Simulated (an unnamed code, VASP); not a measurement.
## CdSe (Cadmoselite): VASP beside the unnamed code

Wanted: the spread between two codes on one cell, functional and k mesh. The cell is taken from a series of VASP runs on this material, whose earlier steps may have relaxed, scaled or displaced it; both programs get it as it stands. Valence electrons are named where the data sets of a main pair hold unlike numbers.

Calculated with the unnamed code; plane waves, with VASP 6.6.1 beside it; band structure at HSE06.

## 1. Set-up

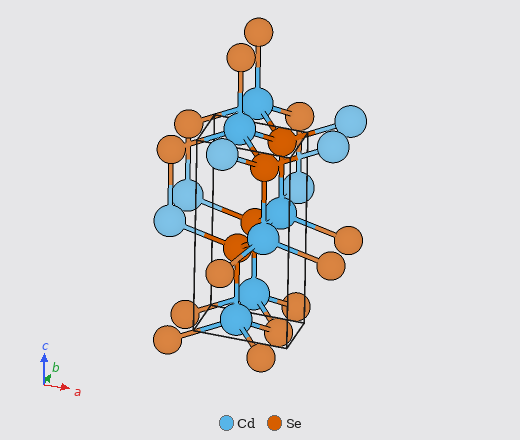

The cell as given, slightly off an axis (cadmium blue, selenium orange). 1×2×1 cells are drawn. Some periodic images of atoms are drawn too.

As a file:

```xyz
4
Lattice="4.3360 0.0000 0.0000 -2.1680 3.7551 0.0000 0.0000 0.0000 7.0961" Properties=species:S:1:pos:R:3 pbc="T T T"
Cd    0.0000    2.5034    0.0068
Cd    2.1680    1.2517    3.5548
Se    0.0000    2.5034    2.6669
Se    2.1680    1.2517    6.2150
```

## 2. VASP: band structure, HSE06

Levels along a path test the potential and the projectors away from the mesh points.

Lines of VASP's logs that name or quote its potential files are left out.

The run reads the wave functions of an earlier VASP run, which isn't shown here.

Contents of INCAR:

```
SYSTEM = CdSe
PREC = Accurate
ENCUT = 400
EDIFF = 1E-06
NELM = 100
ISMEAR = 0
SIGMA = 0.05
LREAL = .FALSE.
ALGO = Normal
LHFCALC = .TRUE.
AEXX = 0.25
GGA = PE
HFSCREEN = 0.2
LASPH = .TRUE.
NBANDS = 24
PRECFOCK = Fast
LORBIT = 11
LWAVE = .FALSE.
LCHARG = .FALSE.
KPAR = 4
```

Contents of POSCAR:

```
CdSe
1.0
    4.3360081494      0.0000000000      0.0000000000
   -2.1680040747      3.7550932084      0.0000000000
    0.0000000000      0.0000000000      7.0960939201
Cd Se
2 2
Direct
    0.3333333333      0.6666666667      0.0009583298
    0.6666666667      0.3333333333      0.5009583298
    0.3333333333      0.6666666667      0.3758316702
    0.6666666667      0.3333333333      0.8758316702
```

Contents of KPOINTS:

```
Automatic mesh
0
Gamma
4 4 2
0 0 0
```

Contents of KPOINTS_OPT:

```
Line mode
6
Line-mode
Reciprocal
  0.00000000   0.00000000   0.00000000 GAMMA
  0.50000000   0.00000000   0.00000000 M

  0.50000000   0.00000000   0.00000000 M
  0.33333333   0.33333333   0.00000000 K

  0.33333333   0.33333333   0.00000000 K
  0.00000000   0.00000000   0.00000000 GAMMA

  0.00000000   0.00000000   0.00000000 GAMMA
  0.00000000   0.00000000   0.50000000 A

  0.00000000   0.00000000   0.50000000 A
  0.50000000   0.00000000   0.50000000 L

  0.50000000   0.00000000   0.50000000 L
  0.33333333   0.33333333   0.50000000 H

  0.33333333   0.33333333   0.50000000 H
  0.00000000   0.00000000   0.50000000 A

  0.50000000   0.00000000   0.50000000 L
  0.50000000   0.00000000   0.00000000 M

  0.33333333   0.33333333   0.00000000 K
  0.33333333   0.33333333   0.50000000 H
```

Potentials, in the order of the species: Cd and Se (PBE family, release 64).

Command:

```sh
mpirun -np 4 vasp_std
```

Numbers of over 12 decimals in the logs are rounded to 6 here.

The log of the run:

```text
[banner, memory and clock lines left out]
running    4 mpi-ranks, on    1 nodes
 distrk:  each k-point on    1 cores,    4 groups
 distr:  one band on    1 cores,    1 groups

 POSCAR found type information on POSCAR CdSe
 POSCAR found :  2 types and       4 ions
 LDA part: xc-table for (Slater+PW92), standard interpolation
 found WAVECAR, reading the header
 POSCAR, INCAR and KPOINTS ok, starting setup
 FFT: planning ... GRIDC
 FFT: planning ... GRID_SOFT
 FFT: planning ... GRID
 reading WAVECAR
 the WAVECAR file was read successfully
 initial charge from wavefunction
 entering main loop
       N       E                     dE             d eps       ncg     rms          rms(c)
DAV:   1    -0.136970198638E+02   -0.13697E+02   -0.14805E+00   384   0.102E+01    0.342E+00
DAV:   2    -0.137007982789E+02   -0.37784E-02   -0.12422E-01   432   0.379E+00    0.193E+00
DAV:   3    -0.136932471761E+02    0.75511E-02   -0.15195E-02   432   0.119E+00    0.118E+00
DAV:   4    -0.136919190599E+02    0.13281E-02   -0.29894E-03   424   0.400E-01    0.719E-01
DAV:   5    -0.136917294839E+02    0.18958E-03   -0.54441E-04   432   0.140E-01    0.430E-01
DAV:   6    -0.136916727080E+02    0.56776E-04   -0.55607E-05   448   0.511E-02    0.252E-01
DAV:   7    -0.136916504130E+02    0.22295E-04   -0.11096E-05   424   0.236E-02    0.144E-01
DAV:   8    -0.136916443774E+02    0.60357E-05   -0.56581E-06   440   0.148E-02    0.816E-02
DAV:   9    -0.136916435744E+02    0.80298E-06   -0.22406E-06   408   0.905E-03
   1 F= -.13691644E+02 E0= -.13691644E+02  d E =-.177100E-12
 Start KPOINTS_OPT (optional k-point list driver)
k-point batch [1-8\54]
       N       E                     dE             ncg
DAV:   1     0.231933238207E+03   -0.41165E+04      384
DAV:   2    -0.183840709165E+04   -0.20703E+04      456
DAV:   3    -0.197292278527E+04   -0.13452E+03      424
DAV:   4    -0.197533216403E+04   -0.24094E+01      464
DAV:   5    -0.197535190548E+04   -0.19741E-01      448
DAV:   6    -0.197535210196E+04   -0.19647E-03      440
DAV:   7    -0.197535210491E+04   -0.29552E-05      408
DAV:   8    -0.197535210499E+04   -0.72897E-07      320
[...]
k-point batch [49-54\54]
       N       E                     dE             ncg
DAV:   1     0.183262127595E+04   -0.58349E+04      288
DAV:   2     0.305329318732E+03   -0.15273E+04      312
DAV:   3     0.212843875985E+03   -0.92485E+02      360
DAV:   4     0.211222087162E+03   -0.16218E+01      352
DAV:   5     0.211210565738E+03   -0.11521E-01      336
DAV:   6     0.211210478438E+03   -0.87300E-04      328
DAV:   7     0.211210477638E+03   -0.80021E-06      248
```

OUTCAR, selected parts (step 2):

```text
ion  position               nearest neighbor table
   1  0.333  0.667  0.001-   4 2.66   4 2.66   4 2.66   3 2.66
   2  0.667  0.333  0.501-   3 2.66   3 2.66   3 2.66   4 2.66
   3  0.333  0.667  0.376-   2 2.66   2 2.66   2 2.66   1 2.66
   4  0.667  0.333  0.876-   1 2.66   1 2.66   1 2.66   2 2.66

  LATTYP: Found a hexagonal cell.
 ALAT       =     4.3360081494
 C/A-ratio  =     1.6365499500

 Subroutine GETGRP returns: Found 12 space group operations
 (whereof  6 operations were pure point group operations)

The static configuration has the point symmetry C_3v.
 The point group associated with its full space group is C_6v.

 Found      8 irreducible k-points:

   k-points           NKPTS =      8   k-points in BZ     NKDIM =     32   number of bands    NBANDS=     24

   dimension x,y,z NGX =    28 NGY =   28 NGZ =   48
   dimension x,y,z NGXF=    56 NGYF=   56 NGZF=   96

   ENCUT  =  400.0 eV  29.40 Ry    5.42 a.u.   7.07  7.07 11.57*2*pi/ulx,y,z

   NELECT =      36.0000    total number of electrons

 k-points in reciprocal lattice and weights: Automatic mesh
   0.00000000  0.00000000  0.00000000       0.031
   0.25000000 -0.00000000  0.00000000       0.188
   0.50000000 -0.00000000  0.00000000       0.094
   0.25000000  0.25000000  0.00000000       0.188
   0.00000000  0.00000000  0.50000000       0.031
   0.25000000 -0.00000000  0.50000000       0.188
   0.50000000 -0.00000000  0.50000000       0.094
   0.25000000  0.25000000  0.50000000       0.188

  exchange ACFDT corr.  =         0.00000000  see jH, gK, PRB 81, 115126

 average (electrostatic) potential at core
       1 -33.6990       2 -33.6990       3 -52.8439       4 -52.8439

 E-fermi :   0.3827

 k-point     1 :       0.0000    0.0000    0.0000
  band No.  band energies     occupation
    ...
     14      -0.6370      2.00000
     15      -0.6370      2.00000
     16       0.0872      2.00000
     17       0.1428      2.00000
     18       0.1428      2.00000
     19       1.7096      0.00000
     20       3.3379      0.00000
     21       7.0632      0.00000
     22       7.0632      0.00000
     23       7.3256      0.00000
    ...

 k-point     2 :       0.2500   -0.0000    0.0000
  band No.  band energies     occupation
    ...
     14      -2.4092      2.00000
     15      -2.0025      2.00000
     16      -1.2448      2.00000
     17      -0.3816      2.00000
     18      -0.2495      2.00000
     19       3.6324      0.00000
     20       4.6281      0.00000
     21       6.2922      0.00000
     22       7.0666      0.00000
     23       7.6529      0.00000
    ...

 k-point     3 :       0.5000   -0.0000    0.0000
  band No.  band energies     occupation
    ...
     14      -3.5958      2.00000
     15      -2.5822      2.00000
     16      -1.7477      2.00000
     17      -1.2116      2.00000
     18      -0.6280      2.00000
     19       4.3320      0.00000
     20       4.4339      0.00000
     21       5.7975      0.00000
     22       7.3479      0.00000
     23       7.6195      0.00000
    ...

  energy-cutoff  :      400.00
  volume of cell :      115.54
      direct lattice vectors                 reciprocal lattice vectors
     4.336008149  0.000000000  0.000000000     0.230626873  0.133152487  0.000000000
    -2.168004075  3.755093208  0.000000000     0.000000000  0.266304974  0.000000000
     0.000000000  0.000000000  7.096093920     0.000000000  0.000000000  0.140922599

 POSITION                                       TOTAL-FORCE (eV/Angst)
 -----------------------------------------------------------------------------------
     -0.00000      2.50340      0.00680         0.000000     -0.000000      0.002730
      2.16800      1.25170      3.55485        -0.000000      0.000000      0.002730
     -0.00000      2.50340      2.66694         0.000000     -0.000000     -0.002730
      2.16800      1.25170      6.21498        -0.000000      0.000000     -0.002730
 -----------------------------------------------------------------------------------
    total drift:                                0.000020      0.000001     -0.000920

  FREE ENERGIE OF THE ION-ELECTRON SYSTEM (eV)
  ---------------------------------------------------
  free  energy   TOTEN  =       -13.6916435744 eV

  energy  without entropy=      -13.6916435744  energy(sigma->0) =      -13.69164357

 total charge
# of ion       s       p       d       tot
------------------------------------------
    1        0.407   0.296   9.594  10.297
    2        0.407   0.296   9.594  10.297
    3        1.448   2.453   0.019   3.919
    4        1.448   2.453   0.019   3.919
--------------------------------------------------
tot          3.710   5.498  19.225  28.433

[... 3 further parts left out ...]
```

The k-mesh is coarse for exact exchange; levels may shift by about 0.1 eV on a finer one. Spin-orbit coupling is off here; it would split degenerate levels, and it lifts a valence top of Se p states by about 0.1 eV. The PAW data sets were made with PBE, which is usual practice but a small mismatch for other functionals.

(Part 1 of 2 ends here.)

[Lines on the potential files, build, host, timing and source positions are cut from VASP's logs without a mark.]

[Logs are printed without paths, hosts, clocks, repeated set-up lines and the standing remarks that a program may print on its own settings, such as how far it seeks lower states.]

[Hosts, paths, dates, database ids (printed as entryN), source tags and the programs' standing remarks are cut or masked in the printed files.]
